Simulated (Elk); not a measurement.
# Does K2NiF4 carry moments in Elk?

Wanted: the moments of K2NiF4 and the energy gained by spin polarisation.

Main program and level: Elk 11.2.3 (patched build); PBE with U = 6.00 eV on Ni d; all-electron APW+lo, Dirac cores, scalar-relativistic bands.

## 1. The starting structure

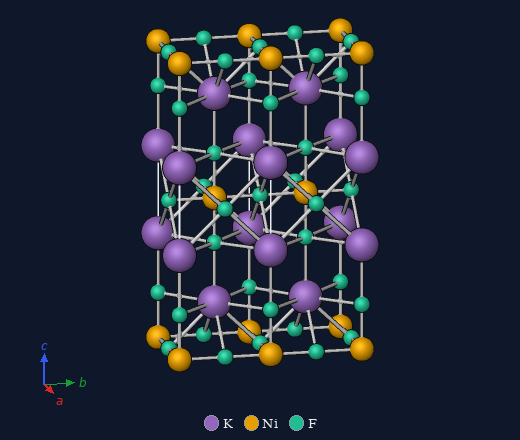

The starting structure, seen slightly off an axis (potassium purple, nickel orange, fluorine teal). 1×2×1 cells are drawn. This picture shows the conventional cell, with its axes. Some periodic images of atoms are drawn too.

## 2. Run 1 (ferro +)

Parallel moments need no larger cell; this start tests for a ferromagnetic state only. A Hubbard U of customary size acts on the open shell; it was not fitted to this crystal.

The last three numbers of an atom's line are a seed field in its sphere. It points against the wanted moment and shrinks by the factor reducebf each loop.

Contents of elk.in:

```
tasks
  0

xctype
  20

rgkmax
  7.0

nempty
  8

swidth
  0.001837

reducebf
  0.6

epsengy
  1e-05

maxscl
  100

lmaxi
  3

lmaxo
  10

lmaxapw
  10

spinpol
  .true.

sppath
  './'

avec
  -3.78512142763 3.78512142763 12.35502940280
  3.78512142763 -3.78512142763 12.35502940280
  3.78512142763 3.78512142763 -12.35502940280

atoms
  3
  'K.in'
  2
  0.3520000000 0.3520000000 0.0000000000   0.000000 0.000000 0.000000
  0.6480000000 0.6480000000 0.0000000000   0.000000 0.000000 0.000000
  'Ni.in'
  1
  0.0000000000 0.0000000000 0.0000000000   0.000000 0.000000 -0.200000
  'F.in'
  4
  0.1510000000 0.1510000000 0.0000000000   0.000000 0.000000 0.000000
  0.8490000000 0.8490000000 0.0000000000   0.000000 0.000000 0.000000
  0.0000000000 0.5000000000 0.5000000000   0.000000 0.000000 0.000000
  0.5000000000 0.0000000000 0.5000000000   0.000000 0.000000 0.000000

ngridk
  8 8 8

dft+u
  1 1
  2 2 0.220496 0.000000
```

On the command line:

```console
$ OMP_NUM_THREADS=4 elk
```

Numbers of over 12 decimals in the logs are rounded to 6 here.

Log:

```text
Warning(init1): few empty states an atom for a second variation :    8.000000000
 they are its basis, with spin, DFT+U, afieldc (12 by default), in Hartree-Fock and RDMFT; 30 and more for pressures
Warning(gndstate): core states of species 2 leak from the muffin-tin :   0.2169640839E-02

--- INFO.OUT ---
┌─────────────────────────┐
│ Elk code version 11.2.3 │
└─────────────────────────┘

All units are atomic (Hartree, Bohr, etc.)

┌─────────────────────────────────────────────────┐
│ Ground-state run starting from atomic densities │
└─────────────────────────────────────────────────┘

Lattice vectors :
  -3.785121428       3.785121428       12.35502940
   3.785121428      -3.785121428       12.35502940
   3.785121428       3.785121428      -12.35502940

Reciprocal lattice vectors :
  0.2805485797E-16  0.8299846421      0.2542764207
  0.8299846421      0.2805485797E-16  0.2542764207
  0.8299846421      0.8299846421      0.7075929269E-17

Unit cell volume      :    708.0491525
Brillouin zone volume :   0.3503290874

Muffin-tin inner radius fraction :   0.1000000000E-01

Nuclei treated as point charges

Species : 1 (K)
 parameters loaded from : K.in
 name : potassium
 nuclear charge    :   -19.00000000
 electronic charge :    19.00000000
 atomic mass :    71271.84090
 muffin-tin radius :    2.400000000
 number of radial points in muffin-tin :    993
 inner part over the whole radius :   0.9891652203E-02
 number on inner part of muffin-tin    :    697
 approximate nuclear radius :   0.6514746337E-04
 number of mesh points to nuclear radius :    319
 atomic positions (lattice), magnetic fields (Cartesian) :
  1 :   0.35200000  0.35200000  0.00000000    0.00000000  0.00000000  0.00000000
  2 :  -0.35200000 -0.35200000  0.00000000    0.00000000  0.00000000  0.00000000

Species : 2 (Ni)
 parameters loaded from : Ni.in
 name : nickel
 nuclear charge    :   -28.00000000
 electronic charge :    28.00000000
 atomic mass :    106991.5231
 muffin-tin radius :    2.007937571
 number of radial points in muffin-tin :    993
 inner part over the whole radius :   0.9845943218E-02
 number on inner part of muffin-tin    :    697
 approximate nuclear radius :   0.7325707712E-04
 number of mesh points to nuclear radius :    338
 atomic positions (lattice), magnetic fields (Cartesian) :
  1 :   0.00000000  0.00000000  0.00000000    0.00000000  0.00000000 -0.20000000

Species : 3 (F)
 parameters loaded from : F.in
 name : fluorine
 nuclear charge    :   -9.000000000
 electronic charge :    9.000000000
 atomic mass :    34631.97045
 muffin-tin radius :    1.673281309
 number of radial points in muffin-tin :    593
 inner part over the whole radius :   0.9756544123E-02
 number on inner part of muffin-tin    :    407
 approximate nuclear radius :   0.5278478738E-04
 number of mesh points to nuclear radius :    177
 atomic positions (lattice), magnetic fields (Cartesian) :
  1 :   0.15100000  0.15100000  0.00000000    0.00000000  0.00000000  0.00000000
  2 :  -0.15100000 -0.15100000  0.00000000    0.00000000  0.00000000  0.00000000
  3 :   0.00000000  0.50000000  0.50000000    0.00000000  0.00000000  0.00000000
  4 :   0.50000000  0.00000000  0.50000000    0.00000000  0.00000000  0.00000000

Total number of atoms per unit cell :    7
Total muffin-tin volume :    228.2200022
 ratio of muffin-tin to unit cell volume :   0.3223222589

Spin treatment :
 spin-polarised
 global magnetic field (Cartesian) :    0.000000000       0.000000000       0.000000000
 collinear magnetisation in z-direction

Number of Bravais lattice symmetries :   16
Number of crystal symmetries         :   16
Crystal has inversion symmetry
Real symmetric eigensolver will be used

k-point grid :      8     8     8
k-point offset :    0.000000000       0.000000000       0.000000000
k-point set is reduced with full crystal symmetry group
Total number of k-points :       59

Muffin-tin radius times maximum |G+k| :    7.000000000
 using average radius
Maximum |G+k| for APW functions       :    3.629343904
Maximum (1/2)|G+k|²                   :    6.586068588
Maximum |G| for potential and density :    12.00000000
Constant for pseudocharge density :    7
 order of it for each species :   14  14  14
 order of it for pair densities of each species (exact exchange by exxq0 0: 18) :   14  11   6
Radial integration step length :    1

G-vector grid sizes :     54    54    54
Number of G-vectors :    20723

Maximum angular momentum used for
 APW functions            :   10
 outer part of muffin-tin :   10
 inner part of muffin-tin :    3

Total nuclear charge    :   -102.0000000
Total core charge       :    40.00000000
Total valence charge    :    62.00000000
Total excess charge     :    0.000000000
Total electronic charge :    102.0000000

Effective Wigner radius, rₛ :    1.183381772

Number of empty states         :     56
Total number of valence states :    176
Total number of core states    :     40

Third-order local-orbitals added for an l without core states : T
Total number of local-orbitals :     82

Exchange-correlation functional :     20     0     0
 Perdew-Burke-Ernzerhof, Phys. Rev. Lett. 77, 3865 (1996)
 gradient requirement :    1
 generalised gradient approximation (GGA)

DFT+U calculation
 fully localised limit (FLL)
 see Phys. Rev. B 52, R5467 (1995)
 species : 2 (Ni), l = 2, U =   0.22049600, J =   0.00000000

Smearing type :    3
 Fermi-Dirac
Smearing width :   0.1837000000E-02
Effective electronic temperature (K) :    580.0787206

Mixing type :    3
 Broyden mixing, J. Phys. A: Math. Gen. 17, L317 (1984)

Kohn-Sham potential initialised from atomic data

┌──────────────────────────────┐
│ Self-consistent loop started │
└──────────────────────────────┘

┌─────────────────┐
│ Loop number : 1 │
└─────────────────┘

Energies :
 Fermi                       :    -0.10678824083895E-01
 sum of occupied eigenvalues :     -1785.6379895565
 electron kinetic            :      3161.5074351242
 core electron kinetic       :      2827.6440139272
 Coulomb                     :     -6114.3773063196
 Coulomb potential           :     -4708.0928162155
 nuclear-nuclear             :     -459.28681841095
 electron-nuclear            :     -6615.3194855762
 Hartree                     :      960.22899766749
 Madelung                    :     -3760.3308982119
 xc potential                :     -238.93937850685
 xc effective B-field        :    -0.114074
 external B-field            :      0.000000
 exchange                    :     -168.85705723861
 correlation                 :     -4.082552
 DFT+U                       :     0.758517
 electron entropic           :    -0.80899980993914E-03
 total energy                :     -3125.0517724897
[...]
xc effective B-field        :    -0.130806
 external B-field            :      0.000000
 exchange                    :     -168.96127456499
 correlation                 :     -4.081595
 DFT+U                       :     0.788110
 electron entropic           :    -0.41471695464341E-11
 total energy                :     -3129.2128481405
 (external B-field energy excluded from total)

Density of states at Fermi energy :   0.5444682572E-07
 (states/Hartree/unit cell)

Estimated indirect band gap :   0.1344328530
 from k-point 45 to k-point 59
Estimated direct band gap   :   0.1526585563
 at k-point 34

Charges :
 core                        :    40.00000000
 valence                     :    62.00000000
 interstitial                :    6.417217956
 muffin-tins (core leakage)
  species : 1 (K)
   atom 1                    :    17.53806593     ( -0.1021770313E-06)
   atom 2                    :    17.53806593     ( -0.1021770313E-06)
  species : 2 (Ni)
   atom 1                    :    25.99907107     (  0.2153542597E-02)
  species : 3 (F)
   atom 1                    :    8.645235992     ( -0.2787179203E-06)
   atom 2                    :    8.645235992     ( -0.2787179203E-06)
   atom 3                    :    8.608553566     ( -0.2787100040E-06)
   atom 4                    :    8.608553566     ( -0.2787100040E-06)
 total in muffin-tins        :    95.58278204
 total calculated charge     :    101.9978520
 total charge                :    102.0000000
 error                       :   0.2148039970E-02

Moments :
 interstitial                :   0.1039647159E-01
 muffin-tins
  species : 1 (K)
   atom 1                    :   0.3040454620E-03
   atom 2                    :   0.3040454620E-03
  species : 2 (Ni)
   atom 1                    :    1.888901985
  species : 3 (F)
   atom 1                    :   0.1827380422E-01
   atom 2                    :   0.1827380422E-01
   atom 3                    :   0.3177338579E-01
   atom 4                    :   0.3177338579E-01
 total in muffin-tins        :    1.989604456
 total moment                :    2.000000927

RMS change in Kohn-Sham potential (target) :    1.813337401     (  0.1000000000E-05)
Absolute change in total energy (target)   :    4.161075651     (  0.1000000000E-04)

[... loops 3 to 18 left out ...]

┌──────────────────┐
│ Loop number : 19 │
└──────────────────┘

Energies :
 Fermi                       :     0.69588648258778E-01
 sum of occupied eigenvalues :     -1772.8121451987
 electron kinetic            :      3156.6782599736
 core electron kinetic       :      2827.0416121715
 Coulomb                     :     -6109.9758329264
 Coulomb potential           :     -4706.4459259592
 nuclear-nuclear             :     -459.28681841095
 electron-nuclear            :     -6607.9819200958
 Hartree                     :      957.29290558041
 Madelung                    :     -3756.7528699468
 xc potential                :     -222.92124593761
 xc effective B-field        :    -0.123233
 external B-field            :      0.000000
 exchange                    :     -168.23823708209
 correlation                 :     -4.080820
 DFT+U                       :     0.793185
 electron entropic           :    -0.38397459964558E-11
 total energy                :     -3124.8234459468
 (external B-field energy excluded from total)

Density of states at Fermi energy :   0.5444169022E-07
 (states/Hartree/unit cell)

Estimated indirect band gap :   0.1717629266
 from k-point 31 to k-point 59
Estimated direct band gap   :   0.1864266301
 at k-point 5

Charges :
 core                        :    40.00000000
 valence                     :    62.00000000
 interstitial                :    6.950532155
 muffin-tins (core leakage)
  species : 1 (K)
   atom 1                    :    17.61574739     ( -0.1014880660E-06)
   atom 2                    :    17.61574739     ( -0.1014880660E-06)
  species : 2 (Ni)
   atom 1                    :    26.10482364     (  0.2169640987E-02)
  species : 3 (F)
   atom 1                    :    8.414780251     ( -0.2786361901E-06)
   atom 2                    :    8.414780251     ( -0.2786361901E-06)
   atom 3                    :    8.441794460     ( -0.2786264717E-06)
   atom 4                    :    8.441794460     ( -0.2786264717E-06)
 total in muffin-tins        :    95.04946785
 total calculated charge     :    101.9978351
 total charge                :    102.0000000
 error                       :   0.2164865219E-02

Moments :
 interstitial                :   0.3467569092E-01
 muffin-tins
  species : 1 (K)
   atom 1                    :   0.4055254770E-03
   atom 2                    :   0.4055254770E-03
  species : 2 (Ni)
   atom 1                    :    1.813749512
  species : 3 (F)
   atom 1                    :   0.2878669998E-01
   atom 2                    :   0.2878669998E-01
   atom 3                    :   0.4659575599E-01
   atom 4                    :   0.4659575599E-01
 total in muffin-tins        :    1.965325475
 total moment                :    2.000001165

RMS change in Kohn-Sham potential (target) :   0.2999282545E-06 (  0.1000000000E-05)
Absolute change in total energy (target)   :   0.5197314749E-05 (  0.1000000000E-04)

Convergence targets achieved

┌──────────────────┐
│ Loop number : 20 │
└──────────────────┘

Energies :
 Fermi                       :     0.69588882853288E-01
 sum of occupied eigenvalues :     -1772.8121451460
 electron kinetic            :      3156.6782589964
 core electron kinetic       :      2827.0416085597
 Coulomb                     :     -6109.9758359052
 Coulomb potential           :     -4706.4459239064
 nuclear-nuclear             :     -459.28681841095
 electron-nuclear            :     -6607.9819281227
 Hartree                     :      957.29291062841
 Madelung                    :     -3756.7528739520
 xc potential                :     -222.92124734565
 xc effective B-field        :    -0.123233
 external B-field            :      0.000000
 exchange                    :     -168.23823738126
 correlation                 :     -4.080820
 DFT+U                       :     0.793185
 electron entropic           :    -0.38397189027924E-11
 total energy                :     -3124.8234501823
 (external B-field energy excluded from total)

Density of states at Fermi energy :   0.5444136223E-07
 (states/Hartree/unit cell)

Estimated indirect band gap :   0.1717624041
 from k-point 31 to k-point 59
Estimated direct band gap   :   0.1864263240
 at k-point 5

Charges :
 core                        :    40.00000000
 valence                     :    62.00000000
 interstitial                :    6.950532023
 muffin-tins (core leakage)
  species : 1 (K)
   atom 1                    :    17.61574740     ( -0.1014892224E-06)
   atom 2                    :    17.61574740     ( -0.1014892224E-06)
  species : 2 (Ni)
   atom 1                    :    26.10482387     (  0.2169640839E-02)
  species : 3 (F)
   atom 1                    :    8.414780312     ( -0.2786356998E-06)
   atom 2                    :    8.414780312     ( -0.2786356998E-06)
   atom 3                    :    8.441794338     ( -0.2786268398E-06)
   atom 4                    :    8.441794338     ( -0.2786268398E-06)
 total in muffin-tins        :    95.04946798
 total calculated charge     :    101.9978351
 total charge                :    102.0000000
 error                       :   0.2164865070E-02

Moments :
 interstitial                :   0.3467532476E-01
 muffin-tins
  species : 1 (K)
   atom 1                    :   0.4055041737E-03
   atom 2                    :   0.4055041737E-03
  species : 2 (Ni)
   atom 1                    :    1.813749401
  species : 3 (F)
   atom 1                    :   0.2878686115E-01
   atom 2                    :   0.2878686115E-01
   atom 3                    :   0.4659585476E-01
   atom 4                    :   0.4659585476E-01
 total in muffin-tins        :    1.965325841
 total moment                :    2.000001165

┌──────────────────────────────┐
│ Self-consistent loop stopped │
└──────────────────────────────┘

Warning : core states of species 2 leak from the muffin-tin :   0.2169640839E-02

Wrote STATE.OUT
```

Run time: 27 min. Hardware: 4 threads of Arm Neoverse V1, shared host; peak memory 0.87 GiB.

Spin moment in the muffin-tin sphere by atom:

```csv
atom,spin moment in the muffin-tin sphere (μB)
K1,0.00
K2,0.00
Ni3,1.81
F4,0.03
F5,0.03
F6,0.05
F7,0.05
```

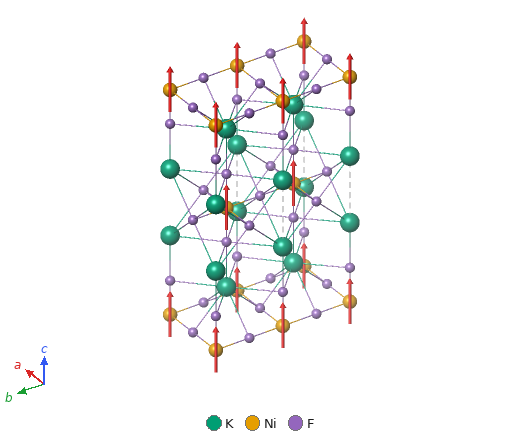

Spin moment in the muffin-tin sphere as arrows, the longest 1.81 μB. Up and down stand for the sign. Arrows give size and sign along the axis of quantisation, drawn up and down the page. 1×2×1 conventional cells are drawn. Some periodic images of atoms are drawn too.

Numbers from this step:

| Quantity | Value |
| --- | --- |
| density of states at the Fermi level | 2.00e-9 states/eV/cell |
| moment between the spheres | 0.03467 μB |
| magnetization | 2.000 μB |
| final state | ferromagnetic |

After 20 cycles the largest moment stands at 1.81 μB.

(Part 1 of 2 ends here.)

[Logs and program files are shortened in this print: banners, set-up blocks, solver, clock and traceback lines can be left out without a mark of their own.]

[Logs are printed without paths, hosts, clocks, repeated set-up lines and the standing remarks that a program may print on its own settings, such as how far it seeks lower states.]

[Hosts, paths, dates, database ids (printed as entryN), source tags and the programs' standing remarks are cut or masked in the printed files.]

[Where a cell is said to come from a database of computed structures, the database is the Materials Project.]
